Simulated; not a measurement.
CeAl

Input

```
crystal:
  lattice:
    - [3.7454039378, 0.0, 0.0]
    - [0.0, 3.7454039378, 0.0]
    - [0.0, 0.0, 3.7454039378]
  atoms:
    - { symbol: Ce, position: [0.5, 0.5, 0.5], spin: 1.0 }
    - { symbol: Al, position: [0.0, 0.0, 0.0] }
hamiltonian:
  xc: pbe
  pseudopotentials: { kind: paw }
magnetization:
  spin_polarized: true
kpoints:
  mp_grid: { grid: [7, 7, 7] }
scf:
  occupations: { method: fermi_dirac, width: 0.05 }
output:
  forces: true
  stress: true
  eigenvalues: true
  write_density: true
  write_potential: true
  elf: true
  volumetric_format: npy
```

Launched as:

```sh
dft run input.yaml --threads 2 --pin off --max-ram 5120MiB --backend cpu --events-out ev --progress --plain --runs-dir out
```

Below, planes, directions and counts refer to the conventional cell (a = 3.75 Å, b = 3.75 Å, c = 3.75 Å, α = 90.00°, β = 90.00°, γ = 90.00°).

Space group Pm-3m; a structure from a database of computed crystals, not necessarily the ambient phase; computed pressure about −2 GPa in this cell; the SCF solution may not be the lowest one; no Hubbard U on the f states and no spin–orbit coupling; spin-polarised.

Method: the program Kohn-Sham DFT of a periodic cell, PBE, built-in PAW.

The density is the valence pseudo-density of a PAW calculation; it isn't the true density close to the nuclei.

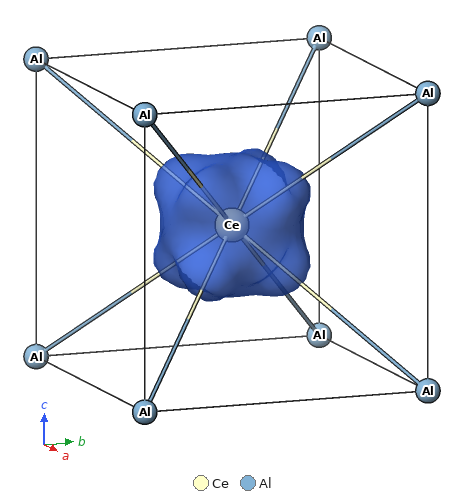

Figure 1. Isosurfaces of the magnetisation density (up minus down) at +0.03 (blue) and −0.03 e/Å³ (red), seen slightly off an axis. Sticks mark near contacts.

Which atoms carry the moments, and with what signs?

Answer. The spin density sits on Ce: +0.7 μB in one cell of 2 atoms: parallel moments, as they must be, since the calculation's own cell holds one magnetic site. The cell of the calculation (2 atoms) carries 0.8 μB of net spin moment. Only one sign reaches the isovalue.

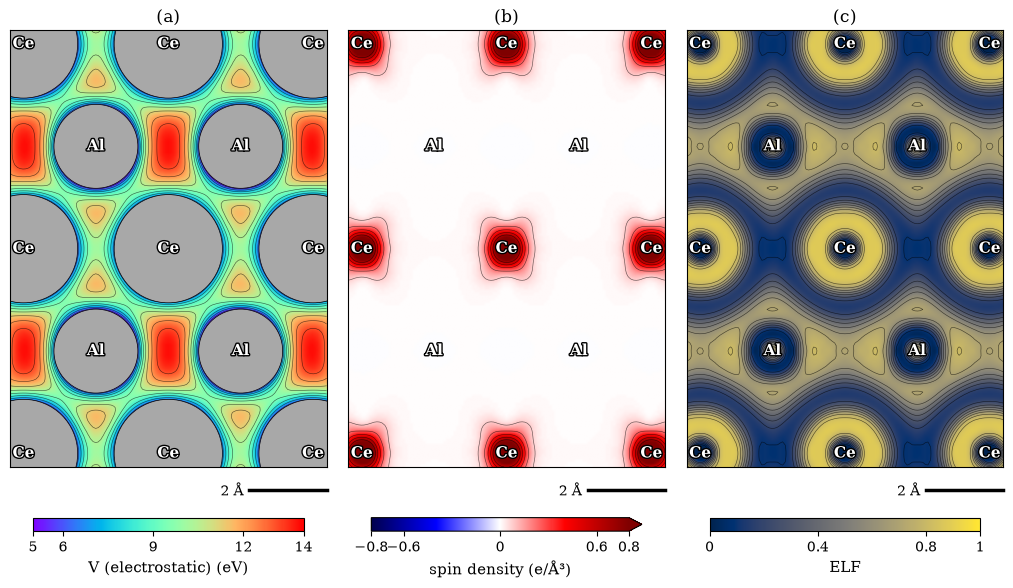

Figure 2. (a) electrostatic potential (local pseudopotential plus Hartree) felt by an electron; (b) spin density; (c) ELF on the (110) plane of the conventional cell. Grey discs cover the atomic cores in the potential map.

Interpret the plot.

Answer.
- The section cuts through Ce and Al sites.
- Ce–Al (3.24 Å): the ELF peaks at about 0.65 in the valence shell of Al, 1.1 Å from its nucleus, and drops to about 0.15 between the two atoms.
- The features right at Ce lie inside the PAW spheres, where the map follows smoothed inner orbitals and isn't to be read closely.
- Outside the cores the potential energy rises away from the atoms and is highest about 1.9 Å from the nearest atoms; its zero is arbitrary.

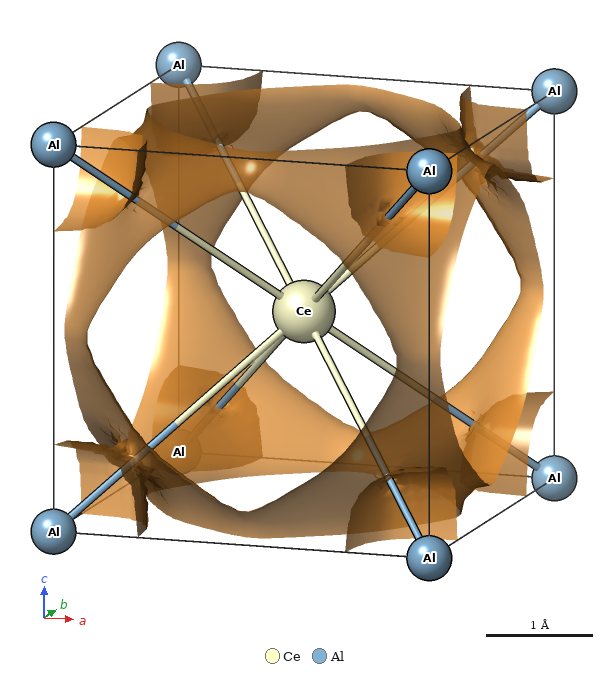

Figure 3. Isosurface of the ELF at 0.65 (orange), seen slightly off an axis. Core shells and regions of very low density are left out. Sticks mark near contacts.

Describe the localisation domains.

Answer. The ELF exceeds this value in one network that runs through the whole crystal, counted in one cell of 2 atoms. Any copies at cell faces, edges or corners count once.

Timing: the PBE single point behind this (2 atoms in its input) took 3 s of wall time on 2 threads of Arm Neoverse V2, with a peak memory of 0.35 GiB. The host was shared, so the time is rough. The program was a development build.
